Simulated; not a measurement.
**Run report: Al24BN23, single-point calculation (part 1 of 2)**

- system: Al24BN23 (defect cell, 48 atoms in the cell)
- method: DFT PBE, scalar-relativistic, plane waves, PAW, spin-polarised

The structure derives from an entry of the Crystallography Open Database.

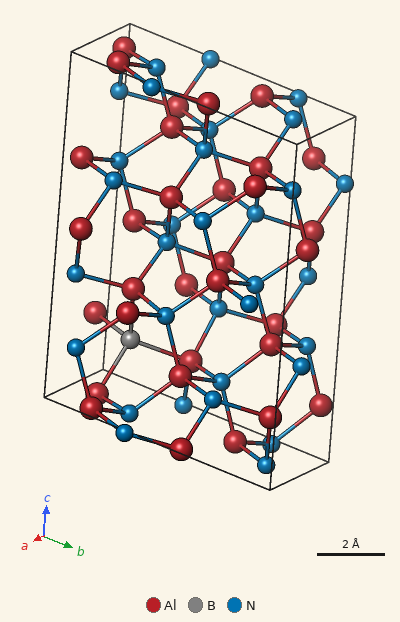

**Figure 1.** The input geometry (ball-and-stick view of the cell of the calculation, seen slightly off an axis). An atom can appear more than once, as a periodic image.

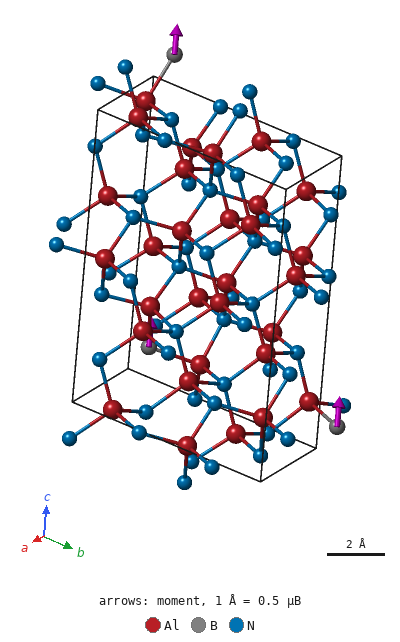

**Figure 2.** Magnetic moments of the sites as pink arrows (ball-and-stick view of the cell of the calculation, seen slightly off an axis; bonded neighbours outside the cell are drawn too); small moments hardly show. The run is collinear, so the axis drawn is arbitrary. Site moments: B25 (0.56 μB); N39 (0.06 μB). They are counted near the atoms and needn't add up to the moment of the cell. Atoms are counted from 1 in the order of the input.

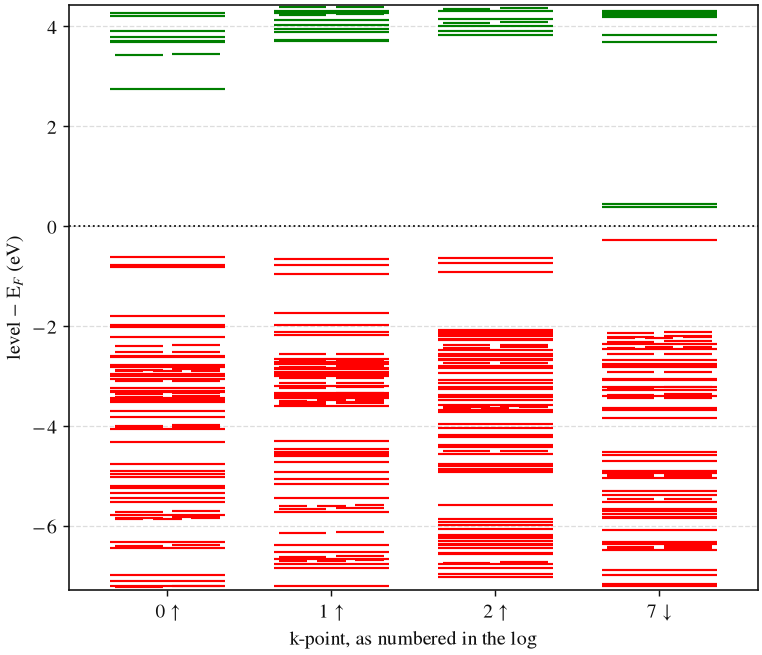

**Figure 3.** Kohn–Sham levels near the Fermi level (dotted) at the few k-points that the log prints; levels within 0.02 eV of each other stand side by side. Among these points the highest filled and lowest empty levels are 0.67 eV apart; the gap on the full mesh, 0.53 eV, has an edge at a point that isn't printed.

The input that produced these results follows, with the program's output.

## Input
```yaml
crystal:
  lattice:
    - [-4.6695, 2.695937, 4.981]
    - [4.6695, -2.695937, 4.981]
    - [4.6695, 8.087811, -4.981]
  atoms:
    - { symbol: Al, position: [0.1583908991, -0.0142860045, 0.1733987021], spin: 0.02 }
    - { symbol: Al, position: [0.6599620015, 0.4950210811, 0.1668721218] }
    - { symbol: Al, position: [0.5007802458, 0.8351779088, 0.3367146927] }
    - { symbol: Al, position: [0.0012443866, 0.3300615249, 0.3328002745] }
    - { symbol: Al, position: [0.8329731691, 0.6656474633, 0.5021795598] }
    - { symbol: Al, position: [0.3342141905, 0.1656063955, 0.501686451] }
    - { symbol: Al, position: [0.1673210722, 0.4999755224, 0.6667109883] }
    - { symbol: Al, position: [0.6675173465, -0.000197742, 0.6670083679] }
    - { symbol: Al, position: [0.5001368962, 0.3355909969, 0.8317186504] }
    - { symbol: Al, position: [0.000910021, 0.8345267871, 0.834092761] }
    - { symbol: Al, position: [0.8367708591, 0.1662586005, 0.0004224018] }
    - { symbol: Al, position: [0.3323127899, 0.6720915662, -0.0018738584] }
    - { symbol: Al, position: [0.2428764059, 0.4336140688, 0.1595061142], spin: 0.02 }
    - { symbol: Al, position: [0.7433002476, 0.9147840815, 0.167043003] }
    - { symbol: Al, position: [0.5964365104, 0.2476107832, 0.3478614223], spin: 0.02 }
    - { symbol: Al, position: [0.0772282727, 0.7446802035, 0.3348988211] }
    - { symbol: Al, position: [0.9215779862, 0.0819552338, 0.5034735119] }
    - { symbol: Al, position: [0.416163709, 0.5797386326, 0.4981607949] }
    - { symbol: Al, position: [0.2499121732, 0.9135906497, 0.663298391] }
    - { symbol: Al, position: [0.7535373942, 0.4180323204, 0.6707506189] }
    - { symbol: Al, position: [0.5833409333, 0.7507611712, 0.8307891609] }
    - { symbol: Al, position: [0.0839095087, 0.2509315192, 0.8335133588] }
    - { symbol: Al, position: [0.9090031101, 0.583869001, -0.0008036296] }
    - { symbol: Al, position: [0.4178026897, 0.084177052, -0.0145092101], spin: 0.02 }
    - { symbol: B, position: [0.3600887871, 0.195034108, 0.1683471267], spin: 0.56 }
    - { symbol: "N", position: [0.853783973, 0.6897356907, 0.1673205094] }
    - { symbol: "N", position: [0.6977588817, 0.020682206, 0.3392769516], spin: 0.02 }
    - { symbol: "N", position: [0.1892243139, 0.521627746, 0.3315526048], spin: 0.05 }
    - { symbol: "N", position: [0.0225656656, 0.8542897376, 0.5010702924], spin: 0.01 }
    - { symbol: "N", position: [0.5275234909, 0.3588233111, 0.5073939456], spin: 0.02 }
    - { symbol: "N", position: [0.3571847546, 0.6895100604, 0.6648236081] }
    - { symbol: "N", position: [0.8583937553, 0.190973605, 0.66744671] }
    - { symbol: "N", position: [0.68865313, 0.527019255, 0.8328775306], spin: 0.01 }
    - { symbol: "N", position: [0.1868930373, 0.0214261264, 0.8261553312], spin: 0.01 }
    - { symbol: "N", position: [0.0169243695, 0.361095509, -0.0044536031], spin: 0.01 }
    - { symbol: "N", position: [0.5231554855, 0.859646189, -0.003527402], spin: 0.05 }
    - { symbol: "N", position: [0.4424454911, 0.6193683409, 0.1661915651], spin: 0.02 }
    - { symbol: "N", position: [0.9364918816, 0.1038988724, 0.1668133479], spin: 0.05 }
    - { symbol: "N", position: [0.7764975401, 0.4400552758, 0.3356906308], spin: 0.06 }
    - { symbol: "N", position: [0.2715736598, 0.9332828921, 0.3401253224], spin: 0.01 }
    - { symbol: "N", position: [0.1091580541, 0.273551773, 0.5008533791] }
    - { symbol: "N", position: [0.6075826596, 0.7721385907, 0.5011611321] }
    - { symbol: "N", position: [0.4420011805, 0.1070208782, 0.6677793201] }
    - { symbol: "N", position: [0.9424752636, 0.6071308815, 0.6685461393] }
    - { symbol: "N", position: [0.7757839763, 0.9415474429, 0.8333701589] }
    - { symbol: "N", position: [0.2749018352, 0.4423090865, 0.8339891676] }
    - { symbol: "N", position: [0.1038346653, 0.7724830732, -7.42014e-05], spin: 0.05 }
    - { symbol: "N", position: [0.6129312976, 0.2771990681, -0.0030869187], spin: 0.03 }
magnetization:
  spin_polarized: true
basis:
  ecutwfc: 420
  fft_grid_basis: typed
kpoints:
  mp_grid: { grid: [2, 2, 2] }
hamiltonian:
  xc: pbe
  pseudopotentials: { kind: paw }
scf:
  occupations: { method: gaussian, width: 0.05 }
  n_extra_bands: 18
output:
  forces: true
  stress: false
  eigenvalues: true
  bader: false
  write_density: false
  volumetric_format: npy
  populations: true
  band_densities:
    - { e_range: [-0.87, -0.26] }
    - { e_range: [0.26, 0.87] }
    - { e_range: [0.24, 0.52] }
  dos:
    e_range: [-30, 8]
    de: 0.02
    method: { smearing: { sigma: 0.03, scheme: gaussian } }
    projected: { site_lists: { Al: [Al], B: [B], "N": ["N"] } }
checkpoint:
  read: start.run
  write: ck
  compress: false
  write_wavefunctions: false
  write_every: 100000
```

Launched with:
```bash
dft run input.yaml --threads 4 --pin off --max-ram 10240MiB --backend cpu --events-out ev --progress --plain --runs-dir out
```

## Output
```
Warning: the band count 113 (scf.n_extra_bands) hosts the net moment |M| = 1.0400 μB (N_el = 190) but caps the reachable moment at 2·n_bands − N_el = 36.0000 μB, below the 144 bands that the automatic rule leaves for it — a moment growing past the seed, or the majority channel's smearing tail, pins there with fewer empty majority states than that count leaves; raise or omit scf.n_extra_bands unless the cap is intended
Warning: checkpoint.read: spin seed differs: saved d1e76478a299…, current 426def69280b…; the loaded state replaces the seed-built initial guess (but the starting_ns of a DFT+U solve that opens without the state's occupation matrices), so the run may converge into the producing seed's basin, or, where the symmetry group that follows from this deck's starting moments and starting_ns does not hold the saved magnetisation, lose that magnetisation at its first build. Where atoms have moved since the state was saved, this difference can also decide whether moments are moved with them. A self-consistent run of this deck without the state starts from its starting moments and, under a DFT+U term, its starting_ns
scf.n_extra_bands = 18 over 95 filled bands (N_el = 190.0): the run solves 113 bands
Engine: dft, x86_64-unknown-linux-gnu
Pseudopotentials: kind: paw
Pseudopotential: Al, paw, valence charge 3, recommended cutoff 420 eV (normal), Al.paw
Pseudopotential: B, paw, valence charge 3, recommended cutoff 420 eV (normal), B.paw
Pseudopotential: N, paw, valence charge 5, recommended cutoff 420 eV (normal), N.paw
Functional definition: PBE
  parameter kappa = 0.804
  parameter beta = 0.06672455060314922
  exchange = pbe_x(kappa = kappa, mu = beta*pi^2/3)
  correlation = pbe_c(beta = beta)
Crystal: 48 atoms, lattice volume = 501.634 Å³
Basis set: ecut = 420 eV, 9797 PW (Γ), exchange–correlation on 100×100×144 points (8 copies of the dense FFT grid, shifted against one another)
Bands: 113, of which v1, the nominal top of the filled ones, is band 95 counted from 1 (94 counted from 0)
Symmetry: 1 space group operations
Space group: P1 (ITA 1), of the structure as read, at distance tolerance 7.9e-5 Å
Magnetic group: BNS 1.1 (UNI 1), of the structure as read, at distance tolerance 7.9e-5 Å
k-points: 8
Non-local potential: Al, projectors of the file, l = 0: 2, l = 1: 2, l = 2: 1
Non-local potential: B, projectors of the file, l = 0: 2, l = 1: 2, l = 2: 1
Non-local potential: N, projectors of the file, l = 0: 2, l = 1: 2, l = 2: 1
PAW form: soft (Blöchl's): semilocal exchange-correlation on the pseudo side does not see the compensation charge
PAW one-centre angular grid: Al, 110 points (default); XC on 64 Gauss nodes
PAW one-centre angular grid: B, 110 points (default); XC on 64 Gauss nodes
PAW one-centre angular grid: N, 110 points (default); XC on 64 Gauss nodes
Initial density: read from a saved state, or passed on in memory by an earlier SCF of this step, an earlier step, the calling program or the single point that the run made first
Stability of the state it starts from, as read at its close in the collinear treatment: not read negative (Ritz values of 1 − χ₀K, real part plus size of imaginary part, from 0.64 to 0.82, by its mixing steps under no symmetry); its run was given moments
Starting moments: Σ|m| = 1.04 μB on 19 of 48 sites; this step starts from the density that it was given
Initial wavefunctions: pseudopotential atomic-orbital guess
Functional: x = pbe(κ = 0.804, μ = 0.2195149727645171), c = pbe(β = 0.06672455060314922)
iter 1 solved again at ethr=4.04e-8 eV; its pass at ethr=3.10e-3 eV (dr2=7.67e-5 eV) is discarded
```

The run behind this (48 atoms in its input, 2 SCF iterations) took 6.8 s on 4 threads of AMD EPYC 9R45 (Zen 5), with a peak memory of 2 GiB. The machine was shared, and the program was a development build.
